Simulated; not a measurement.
## Field-gradient calculation of MgFe3P3O12 (part 1 of 2)

The run: field-gradient calculation of MgFe3P3O12 (P2, 19 atoms in the cell). Method and program: DFT, PBE, plane-wave PAW, default files, scalar-relativistic, spin-polarised.

The structure derives from a Materials Project entry. Figures and captions count atoms from 1; the log counts them from 0 in places.

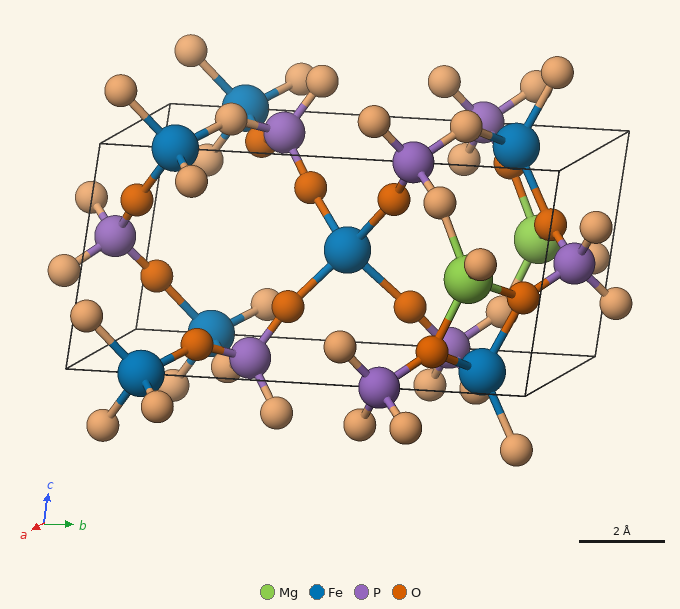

**Figure 1.** The structure (ball-and-stick view of the cell of the calculation, seen slightly off an axis; neighbours outside the cell are drawn fainter).

The input
```yaml
crystal:
  lattice:
    - [5.4077212832, 0.0, 0.0]
    - [0.0, 11.4660010055, 0.0]
    - [-2.6349022238, 0.0, 4.9770138581]
  atoms:
    - { symbol: Mg, position: [0.0, 0.839402, 0.5] }
    - { symbol: Fe, position: [0.0, 0.163809, 0.0], spin: 3.0 }
    - { symbol: Fe, position: [0.5, 0.830381, 0.0], spin: 3.0 }
    - { symbol: Fe, position: [0.5, 0.499736, 0.5], spin: 3.0 }
    - { symbol: P, position: [0.0, 0.682419, 0.0] }
    - { symbol: P, position: [0.5, 0.32493, 0.0] }
    - { symbol: P, position: [0.5, 0.99387, 0.5] }
    - { symbol: O, position: [0.626812, 0.912217, 0.360025] }
    - { symbol: O, position: [0.246429, 0.618525, 0.216605] }
    - { symbol: O, position: [0.236733, 0.242292, 0.903924] }
    - { symbol: O, position: [0.763267, 0.242292, 0.096076] }
    - { symbol: O, position: [0.463524, 0.394854, 0.757481] }
    - { symbol: O, position: [0.373188, 0.912217, 0.639975] }
    - { symbol: O, position: [0.536476, 0.394854, 0.242519] }
    - { symbol: O, position: [0.88491, 0.768843, 0.14897] }
    - { symbol: O, position: [0.744639, 0.062759, 0.712281] }
    - { symbol: O, position: [0.255361, 0.062759, 0.287719] }
    - { symbol: O, position: [0.11509, 0.768843, 0.85103] }
    - { symbol: O, position: [0.753571, 0.618525, 0.783395] }
magnetization:
  spin_polarized: true
kpoints:
  mp_grid: { grid: [7, 3, 7] }
scf:
  occupations: { method: fermi_dirac, width: 0.05 }
hamiltonian:
  xc: pbe
  pseudopotentials: { kind: paw }
output:
  forces: true
  stress: true
  populations: true
  efg:
    quadrupole_moments_barn: { Mg: 0.1994, Fe: 0.16, O: -0.02558 }
    contact_densities: true
```

Run on 2 threads of Arm Neoverse V2, 128 GiB of memory available, shared host.

Launch command:
```bash
dft run input.yaml --threads 2 --pin off --max-ram 5120MiB --backend cpu --events-out ev --progress --plain --runs-dir out
```

What the program printed
```
Engine: dft, aarch64-unknown-linux-gnu
Pseudopotentials: kind: paw
Pseudopotential: Mg, paw, valence charge 10, recommended cutoff 420 eV (normal), Mg.paw
Pseudopotential: Fe, paw, valence charge 16, recommended cutoff 420 eV (normal), Fe.paw
Pseudopotential: P, paw, valence charge 5, recommended cutoff 420 eV (normal), P.paw
Pseudopotential: O, paw, valence charge 6, recommended cutoff 420 eV (normal), O.paw
Functional definition: PBE
  parameter kappa = 0.804
  parameter beta = 0.06672455060314922
  exchange = pbe_x(kappa = kappa, mu = beta*pi^2/3)
  correlation = pbe_c(beta = beta)
Crystal: 19 atoms, lattice volume = 308.599 Å³
Basis set: ecut = 420 eV, 6039 PW (Γ), exchange–correlation on 80×160×80 points (8 copies of the dense FFT grid, shifted against one another)
Bands: 96, of which v1, the nominal top of the filled ones, is band 73 counted from 1 (72 counted from 0)
Symmetry: 2 space group operations
Space group: P2 (ITA 3), of the structure as read, at distance tolerance 6.8e-5 Å
Magnetic group: BNS 3.1 (UNI 8), of the structure as read, at distance tolerance 6.8e-5 Å
k-points: 50 of 147 (time reversal used)
Non-local potential: Mg, projectors of the file, l = 0: 3, l = 1: 2, l = 2: 1
Non-local potential: Fe, projectors of the file, l = 0: 3, l = 1: 2, l = 2: 3, l = 3: 1
Non-local potential: P, projectors of the file, l = 0: 2, l = 1: 2, l = 2: 2
Non-local potential: O, projectors of the file, l = 0: 2, l = 1: 2, l = 2: 1
PAW form: soft (Blöchl's): semilocal exchange-correlation on the pseudo side does not see the compensation charge
PAW one-centre angular grid: Mg, 110 points (default); XC on 64 Gauss nodes
PAW one-centre angular grid: Fe, 590 points (default); XC on 64 Gauss nodes
PAW one-centre angular grid: P, 110 points (default); XC on 64 Gauss nodes
PAW one-centre angular grid: O, 110 points (default); XC on 64 Gauss nodes
Initial density: superposition of atomic densities (chi_scale 0.1, normalization cell, long waves kept (reshape's long-wave potential 0.85 eV rms))
Starting moments: Σ|m| = 9 μB on 3 of 19 sites
Initial wavefunctions: pseudopotential atomic-orbital guess
Functional: x = pbe(κ = 0.804, μ = 0.2195149727645171), c = pbe(β = 0.06672455060314922)
SCF iter   1: F=—  HF=-24454.341762 eV  |F-HF|=—  |Δ(HF+E_count)|=         —  Δρ=9.26e-2 (↑9.26e-2 ↓7.51e-2)  dr2=1.01e2  dr2_m=2.47e0  M=10.395 μB ∫|m|=10.443 μB  β_m=0.30  ethr=3.10e-3  ⟨swp⟩=7.3  Hψ=42934  notcnv=0  defer=402
Mixer restart at iter 1: flushing history
preconditioner: auto → none  [metal: Δε(μ)=0.040 eV  Ē_g=13.071 eV  σ=0.050 eV  W_gap=0.20  n_scr=68 (ndim 8)  ℏωp=22.5 eV  f_vac=0.201  D(μ)=15.00/eV (n_scr^D=136)  sad-step TF]
SCF iter   2: F=—  HF=-24451.356134 eV  |F-HF|=—  |Δ(HF+E_count)|=    2.99e0  Δρ=5.80e-2 (↑5.80e-2 ↓3.99e-2)  dr2=1.68e1  dr2_m=4.30e0  M=13.000 μB ∫|m|=13.007 μB  β_m=0.36  ethr=3.10e-3  ⟨swp⟩=3.9  Hψ=22445  notcnv=0  defer=1150
SCF iter   3: F=—  HF=-24447.578042 eV  |F-HF|=—  |Δ(HF+E_count)|=    3.78e0  Δρ=3.01e-2 (↑2.70e-2 ↓3.01e-2)  dr2=4.61e0  dr2_m=1.24e0  M=12.977 μB ∫|m|=12.995 μB  β_m=0.40  ethr=3.10e-3  ⟨swp⟩=4.0  Hψ=18621  notcnv=0  defer=1239
SCF iter   4: F=—  HF=-24447.334032 eV  |F-HF|=—  |Δ(HF+E_count)|=   2.44e-1  Δρ=3.43e-2 (↑1.47e-2 ↓3.43e-2)  dr2=6.89e0  dr2_m=8.02e-1  M=13.000 μB ∫|m|=13.032 μB  β_m=0.35  ethr=3.10e-3  ⟨swp⟩=3.5  Hψ=17301  notcnv=0  defer=1369
SCF iter   5: F=—  HF=-24447.122607 eV  |F-HF|=—  |Δ(HF+E_count)|=   2.11e-1  Δρ=3.16e-2 (↑8.01e-3 ↓3.16e-2)  dr2=5.45e0  dr2_m=6.85e-1  M=13.000 μB ∫|m|=13.049 μB  β_m=0.28  ethr=3.10e-3  ⟨swp⟩=3.6  Hψ=16498  notcnv=0  defer=1311
SCF iter   6: F=—  HF=-24447.112952 eV  |F-HF|=—  |Δ(HF+E_count)|=   9.65e-3  Δρ=1.51e-2 (↑4.10e-3 ↓1.51e-2)  dr2=7.54e-1  dr2_m=2.01e-1  M=13.000 μB ∫|m|=13.046 μB  β_m=0.47  ethr=3.10e-3  ⟨swp⟩=2.5  Hψ=11745  notcnv=0  defer=1265
SCF iter   7: F=—  HF=-24447.234017 eV  |F-HF|=—  |Δ(HF+E_count)|=   1.21e-1  Δρ=1.04e-2 (↑2.94e-3 ↓1.04e-2)  dr2=5.30e-1  dr2_m=6.41e-2  M=13.000 μB ∫|m|=13.050 μB  β_m=0.41  ethr=5.20e-4  ⟨swp⟩=3.5  Hψ=15233  notcnv=0  defer=1219
SCF iter   8: F=—  HF=-24447.233269 eV  |F-HF|=—  |Δ(HF+E_count)|=   7.47e-4  Δρ=7.75e-3 (↑2.32e-3 ↓7.75e-3)  dr2=4.04e-1  dr2_m=3.27e-2  M=13.000 μB ∫|m|=13.050 μB  β_m=0.34  ethr=3.66e-4  ⟨swp⟩=3.0  Hψ=18709  notcnv=0  defer=1215
SCF iter   9: F=—  HF=-24447.216186 eV  |F-HF|=—  |Δ(HF+E_count)|=   1.71e-2  Δρ=2.50e-3 (↑9.35e-4 ↓2.50e-3)  dr2=1.24e-2  dr2_m=5.02e-3  M=13.000 μB ∫|m|=13.051 μB  β_m=0.45  ethr=2.79e-4  ⟨swp⟩=2.5  Hψ=11473  notcnv=0  defer=1230
SCF iter  10: F=—  HF=-24447.218163 eV  |F-HF|=—  |Δ(HF+E_count)|=         —  Δρ=1.91e-3 (↑6.03e-4 ↓1.91e-3)  dr2=3.53e-3  dr2_m=3.21e-3  M=13.000 μB ∫|m|=13.052 μB  β_m=0.45  ethr=8.56e-6  ⟨swp⟩=2.3  Hψ=16646  notcnv=0  defer=1226
SCF iter  11: F=—  HF=-24447.221263 eV  |F-HF|=—  |Δ(HF+E_count)|=   3.10e-3  Δρ=1.67e-3 (↑3.69e-4 ↓1.67e-3)  dr2=2.83e-3  dr2_m=2.27e-3  M=13.000 μB ∫|m|=13.053 μB  β_m=0.48  ethr=2.43e-6  ⟨swp⟩=2.0  Hψ=16560  notcnv=0  defer=1229
SCF iter  12: F=—  HF=-24447.226286 eV  |F-HF|=—  |Δ(HF+E_count)|=   5.02e-3  Δρ=1.37e-3 (↑3.16e-4 ↓1.37e-3)  dr2=5.21e-3  dr2_m=1.38e-3  M=13.000 μB ∫|m|=13.054 μB  β_m=0.65  ethr=1.95e-6  ⟨swp⟩=2.5  Hψ=17663  notcnv=0  defer=1233
SCF iter  13: F=—  HF=-24447.228851 eV  |F-HF|=—  |Δ(HF+E_count)|=   2.56e-3  Δρ=9.83e-4 (↑4.71e-4 ↓9.83e-4)  dr2=5.05e-3  dr2_m=5.57e-4  M=13.000 μB ∫|m|=13.056 μB  β_m=0.56  ethr=1.95e-6  ⟨swp⟩=2.8  Hψ=18095  notcnv=0  defer=1238
SCF iter  14: F=—  HF=-24447.228767 eV  |F-HF|=—  |Δ(HF+E_count)|=   8.38e-5  Δρ=3.63e-4 (↑6.88e-5 ↓3.63e-4)  dr2=5.28e-4  dr2_m=1.02e-4  M=13.000 μB ∫|m|=13.055 μB  β_m=0.62  ethr=1.95e-6  ⟨swp⟩=2.2  Hψ=15163  notcnv=0  defer=1238
SCF iter  15: F=—  HF=-24447.228764 eV  |F-HF|=—  |Δ(HF+E_count)|=   2.70e-6  Δρ=1.76e-4 (↑6.87e-5 ↓1.76e-4)  dr2=8.40e-5  dr2_m=2.01e-5  M=13.000 μB ∫|m|=13.055 μB  β_m=0.64  ethr=3.64e-7  ⟨swp⟩=2.5  Hψ=14005  notcnv=0  defer=1239
SCF iter  16: F=—  HF=-24447.228750 eV  |F-HF|=—  |Δ(HF+E_count)|=   1.38e-5  Δρ=1.54e-4 (↑6.16e-5 ↓1.54e-4)  dr2=8.06e-5  dr2_m=1.53e-5  M=13.000 μB ∫|m|=13.055 μB  β_m=0.62  ethr=5.80e-8  ⟨swp⟩=3.0  Hψ=17481  notcnv=0  defer=1239
SCF iter  17: F=—  HF=-24447.228772 eV  |F-HF|=—  |Δ(HF+E_count)|=   2.20e-5  Δρ=2.31e-4 (↑5.53e-5 ↓2.31e-4)  dr2=2.97e-4  dr2_m=2.65e-5  M=13.000 μB ∫|m|=13.055 μB  β_m=0.43  ethr=5.56e-8  ⟨swp⟩=2.1  Hψ=17254  notcnv=0  defer=1239  recentre
SCF iter  18: F=—  HF=-24447.228758 eV  |F-HF|=—  |Δ(HF+E_count)|=   1.39e-5  Δρ=1.21e-4 (↑1.99e-5 ↓1.21e-4)  dr2=5.10e-5  dr2_m=1.02e-5  M=13.000 μB ∫|m|=13.055 μB  β_m=0.44  ethr=5.56e-8  ⟨swp⟩=2.2  Hψ=17089  notcnv=0  defer=1239
SCF iter  19: F=—  HF=-24447.228773 eV  |F-HF|=—  |Δ(HF+E_count)|=   1.47e-5  Δρ=4.52e-5 (↑1.39e-5 ↓4.52e-5)  dr2=2.26e-6  dr2_m=1.90e-6  M=13.000 μB ∫|m|=13.055 μB  β_m=0.57  ethr=3.52e-8  ⟨swp⟩=2.4  Hψ=17207  notcnv=0  defer=1239
SCF iter  20: F=—  HF=-24447.228777 eV  |F-HF|=—  |Δ(HF+E_count)|=   4.13e-6  Δρ=3.69e-5 (↑1.23e-5 ↓3.69e-5)  dr2=5.19e-6  dr2_m=8.80e-7  M=13.000 μB ∫|m|=13.055 μB  β_m=0.57  ethr=1.56e-9  ⟨swp⟩=3.0  Hψ=17934  notcnv=0  defer=1239
SCF iter  21: F=—  HF=-24447.228778 eV  |F-HF|=—  |Δ(HF+E_count)|=   6.38e-7  Δρ=9.82e-6 (↑4.99e-6 ↓9.82e-6)  dr2=2.92e-7  dr2_m=7.81e-8  M=13.000 μB ∫|m|=13.055 μB  β_m=0.63  ethr=1.56e-9  ⟨swp⟩=2.2  Hψ=16926  notcnv=0  defer=1239
SCF iter  22: F=—  HF=-24447.228778 eV  |F-HF|=—  |Δ(HF+E_count)|=   9.71e-8  Δρ=8.29e-6 (↑3.35e-6 ↓8.29e-6)  dr2=3.72e-7  dr2_m=3.63e-8  M=13.000 μB ∫|m|=13.055 μB  β_m=0.54  ethr=2.01e-10  ⟨swp⟩=3.0  Hψ=17148  notcnv=0  defer=1239
SCF iter  23: F=—  HF=-24447.228778 eV  |F-HF|=—  |Δ(HF+E_count)|=   5.23e-9  Δρ=2.60e-6 (↑1.45e-6 ↓2.60e-6)  dr2=2.93e-8  dr2_m=4.80e-9  M=13.000 μB ∫|m|=13.055 μB  β_m=0.49  ethr=2.01e-10  ⟨swp⟩=2.0  Hψ=14535  notcnv=0  defer=1239
SCF iter  24: F=—  HF=-24447.228778 eV  |F-HF|=—  |Δ(HF+E_count)|=   1.75e-9  Δρ=2.03e-6 (↑6.14e-7 ↓2.03e-6)  dr2=1.71e-8  dr2_m=3.35e-9  M=13.000 μB ∫|m|=13.055 μB  β_m=0.45  ethr=2.02e-11  ⟨swp⟩=2.7  Hψ=15496  notcnv=0  defer=1239
SCF iter  25: F=-24447.228778 eV  HF=-24447.228778 eV  |F-HF|=9.08e-8  |Δ(HF+E_count)|=   3.95e-9  Δρ=4.48e-6 (↑2.70e-7 ↓4.48e-6)  dr2=9.97e-8  dr2_m=1.32e-8  M=13.000 μB ∫|m|=13.055 μB  ethr=1.18e-11  ⟨swp⟩=15.2  Hψ=55996  notcnv=0
SCF 1 converged in 25 iterations: F = -24447.228778 eV  dr2 = 9.97e-8
  greatest PAW one-centre occupation: 1.005 electrons in one spin orbital (limit 2), on the Fe atom at site 2 (counted from 0), in its partial waves of l = 1
```

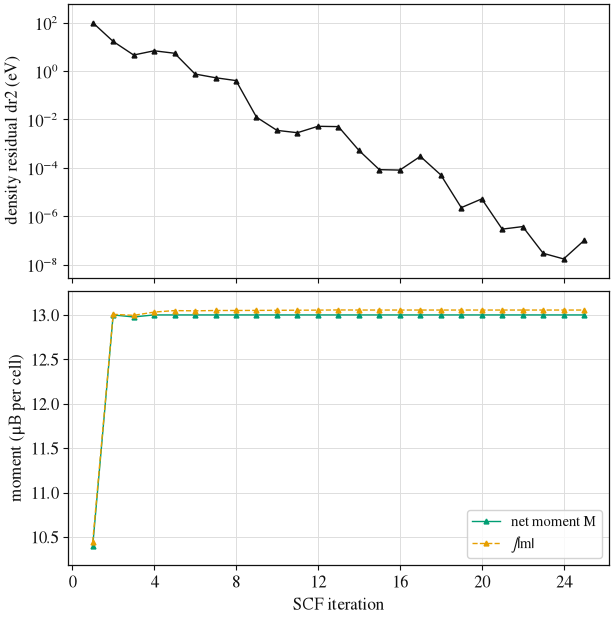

**Figure 2.** Convergence of the self-consistent field: density residual dr2 and magnetic moment against the SCF iteration. The residual falls unevenly and jumps up by a factor of two or more 3 times on the way down. The net moment goes from 10.4 to 13.0 μB per cell.

```
WARN: an SCF from ferrimagnetic starting moments (0.00, -3.89, 3.52, 3.76, 0.00, 0.00, 0.00, 0.00, 0.00, 0.00, 0.00, 0.00, 0.00, 0.00, 0.00, 0.00, 0.00, 0.00, 0.00 Bohr magnetons, atom by atom) was not made, by what the run has read of turns of its moments that order reads lower: the deck asks for what bars it, or types moments that do (magnetization.spin_polarized, in the input reference, names some of the keys), or the run goes by scf.lower_state_search: light, the default, which as a rule tries one only behind a close that has lost an order of both signs, or on which an open d or half-filled 4f shell of a PAW file has lost a moment that was set nearer to Hund's than to what is left; or, under a Hubbard U, one that names an f shell that the input leaves bare beside given moments, or a larger moment for a shell of low spin that is given one. standard, with a start from the atoms, tries one behind each close (in a relaxation, ahead of its steps or at their end). To set out from that order, type those moments (crystal.atoms[].spin; where shells were raised to Hund's moment, beside crystal.symmetry.detect: false) under scf.lower_state_search: light. The bands of the close that named these starting moments, or of the one ahead of a search that led to it (under cold or Methfessel-Paxton smearing those of the Gaussian ahead of it) read a cost of -34.54 meV for the turn to them, carried on from a small turn (-34.54 by the pairs of d shells alone)
SCF converged after 25 iterations
Magnetization: 13.0000 μB (79.0000 up, 66.0000 down)
Absolute magnetization: 13.0554 μB (∫|ρ↑−ρ↓|, with the PAW one-centre terms)
Spin contamination: 0.0218 ħ² per cell (⟨S²⟩ above its minimum at these occupations)
Per-site moments (μB) at R_I (Å): [(0.0004489256146187731, 0.8039371069512143), (3.5085214014354187, 0.7594443562203329), (3.182437800684733, 0.8146407763826592), (3.4117171804891915, 0.8099331289583162), (0.008032994178515654, 0.6227752324553325), (0.015228152008536645, 0.6248868143338978), (0.012688966873311952, 0.6287403093234567), (0.05751507195000889, 0.6488210481765097), (0.05122604238938255, 0.6227752324553325), (0.17300029918281867, 0.6517737491203527), (0.1730002991828186, 0.6517737491203524), (0.0965727588430966, 0.6248868143338978), (0.05751507195000874, 0.6488210481765094), (0.09657275884309642, 0.6248868143338978), (0.05791935926507933, 0.6602169860074636), (0.08705677548477501, 0.6287403093234569), (0.08705677548477475, 0.6287403093234567), (0.057919359265079545, 0.6602169860074636), (0.05122604238938248, 0.6227752324553325)]
Free energy (F): -24447.228778 eV
Harris-Foulkes:  -24447.228778 eV  (|F-HF|=9.08e-8)
Internal energy: -24447.167414 eV  (E = F + TS)
E sigma→0 (E₀):  -24447.198096 eV
Entropy (-TS):   -0.061364 eV (-3.230 meV/atom)
Fermi energy:    4.331121 eV
--- Per-component energies (eV) ---
  E_band       = -2228.736954
  E_kinetic    = 3443.439521
  E_local      = -20649.637841  (includes V_loc(G=0)·N_el)
  E_nonlocal   = 1453.507535
  E_hartree    = 8355.871223
  E_xc         = -1443.514124
  E_vxc        = -1791.986041  (∫ρ·V_xc dr)
  E_paw        = -8013.087583  (= ΣΔE_a)
  E_vpaw       = -1395.828315  (= ΣTr[D̂ρ^β])
  E_aug_tail   = 0.032696  (compensation charges beyond the density's cutoff)
  E_ewald      = -7593.778840
  E_smearing   = -0.061364  (= −TS)
  E_closure    = 0.000000  (closes the sum)
  Σ components = -24447.228778   (vs F -24447.228778, Δ=0.00e0)
--- Forces (eV/Å), atoms counted from 1 ---
  atom   1  Mg     0.00000000     0.25862475    -0.00000000
  atom   2  Fe    -0.00000000    -0.20565491     0.00000000
  atom   3  Fe     0.00000000     0.27826100     0.00000000
  atom   4  Fe    -0.00000000    -0.35389321    -0.00000000
  atom   5  P      0.00000000     0.65693380    -0.00000000
  atom   6  P     -0.00000000    -1.60124152     0.00000000
  atom   7  P      0.00000000     0.50672569    -0.00000000
  atom   8  O      0.29442416    -0.45536573    -0.31088007
  atom   9  O      0.23002693    -0.57095028     0.49114824
  atom  10  O      0.37705648     0.43471333     0.04143549
  atom  11  O     -0.37705648     0.43471333    -0.04143549
  atom  12  O      0.41999443     1.00068218    -0.89480420
  atom  13  O     -0.29442416    -0.45536573     0.31088007
  atom  14  O     -0.41999443     1.00068218     0.89480420
  atom  15  O     -0.14411432    -0.13691132    -0.14197630
  atom  16  O      0.02244173    -0.04203236    -0.03269401
  atom  17  O     -0.02244173    -0.04203236     0.03269401
  atom  18  O      0.14411432    -0.13691132     0.14197630
  atom  19  O     -0.23002693    -0.57095028    -0.49114824
  max |Σ_I F_I| component: 2.73e-5 eV/Å
--- Stress (GPa, compression-positive) ---
       -0.386141      -0.000000      -0.073809
       -0.000000      -0.778795      -0.000000
       -0.073776       0.000000      -1.055713
  P = ⅓ Tr σ = -0.7402 GPa (-7.402 kbar)
```

Run time: the run behind this (19 atoms in its input) needed 10 min of wall time on 2 threads of Arm Neoverse V2. The machine was shared, and the program was a development build.
